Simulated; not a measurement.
# Run report: Hf, single-point calculation

- system: Hf (I4/mmm, 1 atom in the cell)
- method: DFT LDA, scalar-relativistic, plane waves, PAW, no spin polarisation

The structure derives from an entry of the Crystallography Open Database.

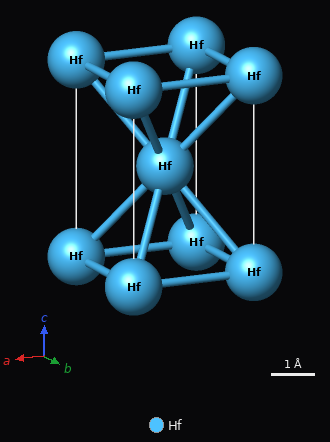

*The structure (ball-and-stick view of the cell 2 times as large as that of the calculation, set on its symmetry axes, seen at an oblique angle).*

## The input
```yaml
crystal:
  lattice:
    - [0.0, 2.2063228712, 2.3834905978]
    - [2.2063228712, 0.0, 2.3834905978]
    - [2.2063228712, 2.2063228712, 0.0]
  atoms:
    - { symbol: Hf, position: [0.0, 0.0, 0.0] }
basis:
  ecutwfc: 420
kpoints:
  mp_grid: { grid: [20, 20, 20] }
hamiltonian:
  xc: lda
scf:
  occupations: { method: gaussian, width: 0.15 }
output:
  forces: true
  stress: true
  eigenvalues: true
  write_density: true
  write_potential: true
  elf: true
  volumetric_format: npy
```

Hardware: 1 thread of Arm Neoverse V2, 24 GiB of memory available, shared host.

Command:
```bash
dft run input.yaml --threads 1 --pin off --max-ram 2048MiB --backend cpu --events-out ev --progress --plain --runs-dir out
```

## Log
```
Engine: dft, aarch64-unknown-linux-gnu
Pseudopotentials: kind: paw
Pseudopotential: Hf, paw, valence charge 26, recommended cutoff 420 eV (normal), Hf.paw
Functional definition: SPW92
  exchange = slater_x
  correlation = pw_c
Crystal: 1 atoms, lattice volume = 23.205 Å³
Basis set: ecut = 420 eV, 459 PW (Γ)
Bands: 17, of which v1, the nominal top of the filled ones, is band 13 counted from 1 (12 counted from 0)
Symmetry: 16 space group operations
Space group: I4/mmm (ITA 139), of the structure as read, at distance tolerance 2.9e-5 Å
k-points: 641 of 8000
Non-local potential: Hf, projectors of the file, l = 0: 3, l = 1: 2, l = 2: 2, l = 3: 3
PAW form: soft (Blöchl's): semilocal exchange-correlation on the pseudo side does not see the compensation charge
PAW frozen core: Hf, regenerated for the run's functional, and the local potential with it (the file was generated under x = pbe(κ = 0.804, μ = 0.2195149727645171), c = pbe(β = 0.06672455060314922))
PAW one-centre angular grid: Hf, 590 points (default); XC on 64 Gauss nodes
Initial density: superposition of atomic densities (neutral atoms: chi_scale 0, normalization atom), corrected by the library's trained network
Initial wavefunctions: pseudopotential atomic-orbital guess
Functional: x = slater, c = lda
SCF iter   1: F=—  HF=-15476.698418 eV  |F-HF|=—  |Δ(HF+E_count)|=         —  Δρ=4.00e-3  dr2=1.86e-3  ethr=1.77e-3  ⟨swp⟩=4.7  Hψ=45585  notcnv=0
preconditioner: auto → Kerker (q_TF=auto, 2.781 Å⁻¹)  [metal: Δε(μ)=0.005 eV  Ē_g=18.437 eV  σ=0.150 eV  W_gap=0.02  n_scr=10 (ndim 8)  ℏωp=37.8 eV  f_vac=0.000  D(μ)=1.75/eV (n_scr^D=14)]
SCF iter   2: F=—  HF=-15476.698201 eV  |F-HF|=—  |Δ(HF+E_count)|=   2.17e-4  Δρ=2.47e-3  dr2=7.89e-4  ethr=7.16e-6  ⟨swp⟩=2.0  Hψ=21423  notcnv=0
SCF iter   3: F=—  HF=-15476.698225 eV  |F-HF|=—  |Δ(HF+E_count)|=   2.37e-5  Δρ=1.24e-3  dr2=2.84e-4  ethr=3.04e-6  ⟨swp⟩=2.0  Hψ=15340  notcnv=0
SCF iter   4: F=—  HF=-15476.698189 eV  |F-HF|=—  |Δ(HF+E_count)|=   3.57e-5  Δρ=2.54e-4  dr2=8.70e-6  ethr=1.09e-6  ⟨swp⟩=3.0  Hψ=18659  notcnv=0
SCF iter   5: F=—  HF=-15476.698184 eV  |F-HF|=—  |Δ(HF+E_count)|=   5.29e-6  Δρ=4.69e-5  dr2=3.25e-7  ethr=3.34e-8  ⟨swp⟩=2.0  Hψ=19397  notcnv=0
SCF iter   6: F=-15476.698184 eV  HF=-15476.698184 eV  |F-HF|=3.26e-8  |Δ(HF+E_count)|=   5.15e-8  Δρ=1.09e-5  dr2=1.50e-8  ethr=3.85e-10  ⟨swp⟩=10.2  Hψ=85231  notcnv=0
SCF 1 converged in 6 iterations: F = -15476.698184 eV  dr2 = 1.50e-8
  Residual-converged pass: ⟨swp⟩=1.0  Hψ=13475  notcnv=0  max |occ|·‖R‖ = 7.1e-9 eV (tolerance 1.0e-8 eV)  dr2=1.50e-8  dr2_onsite=3.06e-8  max |Δocc| = 3.0e-10
  greatest PAW one-centre occupation: 0.998 electrons in one spin orbital (limit 2), on the Hf atom at site 0 (counted from 0), in its partial waves of l = 3
```

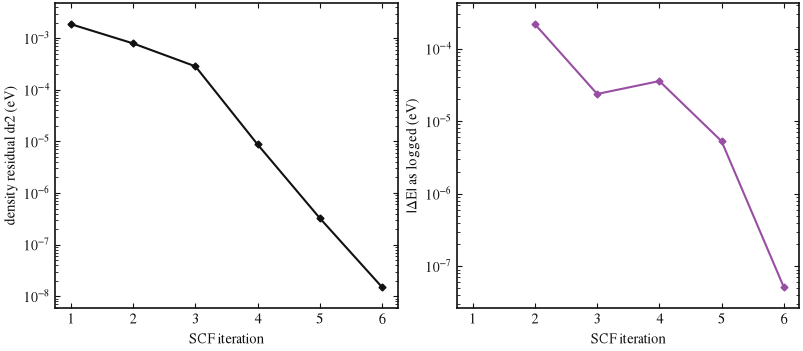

*Convergence of the self-consistent field: density residual dr2 and size of the energy change against the SCF iteration.*

The residual falls at every step.

```
SCF converged after 6 iterations
Free energy (F): -15476.698184 eV
Harris-Foulkes:  -15476.698184 eV  (|F-HF|=3.26e-8)
Internal energy: -15476.678512 eV  (E = F + TS)
E sigma→0 (E₀):  -15476.688348 eV
Entropy (-TS):   -0.019672 eV (-19.672 meV/atom)
Fermi energy:    18.590971 eV
--- Per-component energies (eV) ---
  E_band       = 4.918165
  E_kinetic    = 423.387929
  E_local      = -5184.091735  (includes V_loc(G=0)·N_el)
  E_nonlocal   = -1233.153316
  E_hartree    = 2424.718102
  E_xc         = -296.827881
  E_vxc        = -265.594802  (∫ρ·V_xc dr)
  E_paw        = -6685.360534  (= ΣΔE_a)
  E_vpaw       = 1414.935563  (= ΣTr[D̂ρ^β])
  E_aug_tail   = -0.000001  (compensation charges beyond the density's cutoff)
  E_ewald      = -4927.808319
  E_core_change = 2.457243  (= ΣΔE_core)
  E_smearing   = -0.019672  (= −TS)
  E_closure    = -0.000000  (closes the sum)
  Σ components = -15476.698184   (vs F -15476.698184, Δ=0.00e0)
--- Forces (eV/Å), atoms counted from 1 ---
  atom   1  Hf    -0.00000000     0.00000000    -0.00000000
  max |Σ_I F_I| component: 1.58e-30 eV/Å
--- Stress (GPa, compression-positive) ---
       -9.478841       0.000000       0.000000
        0.000000      -9.478841       0.000000
        0.000000       0.000000     -13.186568
  P = ⅓ Tr σ = -10.7148 GPa (-107.148 kbar)
--- Band table (eV; the first three rows and the last of 641) ---
  k-point 0: bands = ["-43.2024", "-11.5117", "-11.4955", "-11.4955", "6.7776", "6.7897", "6.7943", "6.7943", "6.8561", "6.8616", "6.8616", "11.5574", "19.3532", "20.2456", "20.2456", "21.8234", "23.1359"]
  k-point 1: bands = ["-43.2011", "-11.5225", "-11.5070", "-11.4969", "6.7787", "6.7904", "6.7942", "6.7953", "6.8552", "6.8598", "6.8612", "11.6420", "19.3648", "20.1874", "20.2878", "21.7982", "23.0770"]
  k-point 2: bands = ["-43.1973", "-11.5742", "-11.5198", "-11.5011", "6.7817", "6.7916", "6.7949", "6.7979", "6.8518", "6.8549", "6.8607", "11.8905", "19.3557", "20.0632", "20.4051", "21.7531", "22.9247"]
  k-point 640: bands = ["-43.1444", "-12.1613", "-11.6980", "-11.6980", "6.8067", "6.8134", "6.8134", "6.8216", "6.8222", "6.8222", "6.8399", "15.3470", "16.6791", "20.2940", "24.6433", "25.1145", "25.1145"]
```

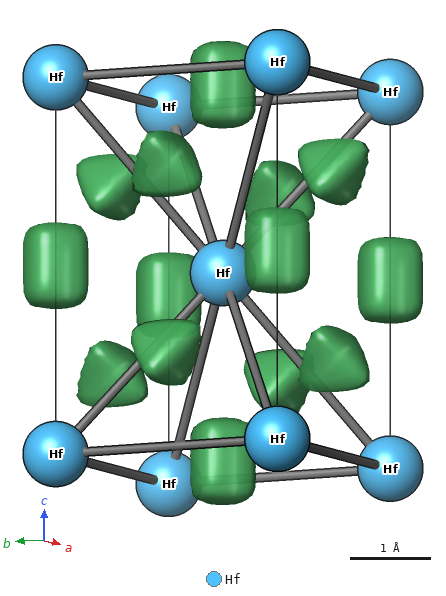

*Isosurface of the ELF at 0.55 (green), seen at an oblique angle. Core shells and regions of very low density are left out. Sticks mark near contacts. The outline is the cell set on symmetry axes.*

Profiles from the grid: Hf–Hf (3.12 Å): the ELF is about 0.25 at the midpoint; no shared electron pair. Hf–Hf (3.25 Å): the ELF is about 0.30 at the midpoint; no shared electron pair. Core electrons are frozen (PAW), so the fields are smoothed inside the atomic spheres.

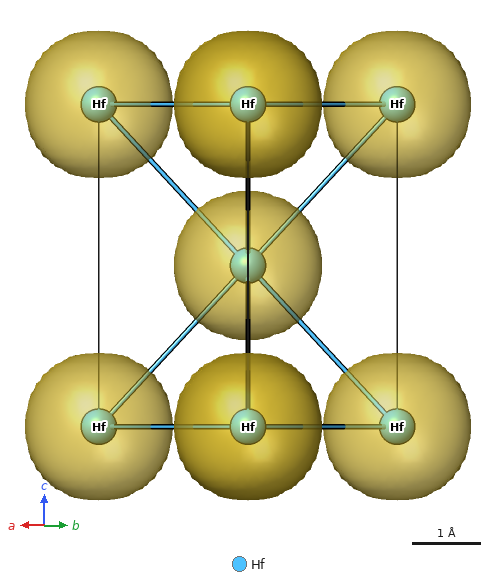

*Isosurface of the valence pseudo-density at 0.4 e/Å³ (yellow), seen along [110]. Sticks mark near contacts. The outline is the cell set on symmetry axes.*

At this value the density breaks into separate islands; it holds about 85 % of the electrons treated as valence (semicore included). It is pinched off along the Hf–Hf (3.12 Å) and Hf–Hf (3.25 Å) contacts. On the grid the lowest density along these lines, outside the cores, is 0.19 e/Å³ (Hf–Hf, 3.12 Å) and 0.18 e/Å³ (Hf–Hf, 3.25 Å).

## Key numbers

- outcome: converged
- space group (tolerance 0.01 Å): I4/mmm (139)
- electrons treated: 26
- free energy: −15476.6982 eV
- Fermi energy: 18.591 eV
- gap on the k-point mesh: none (metallic)
- pressure: −10.71 GPa
- largest force (length of the vector): under 0.001 eV/Å
- wall time: 14 s
- peak memory: 0.47 GiB

## Notes

Spin–orbit coupling is left out, which matters for Hf. The cell is under a tension of 10.7 GPa at this level, so it is not at its equilibrium volume.
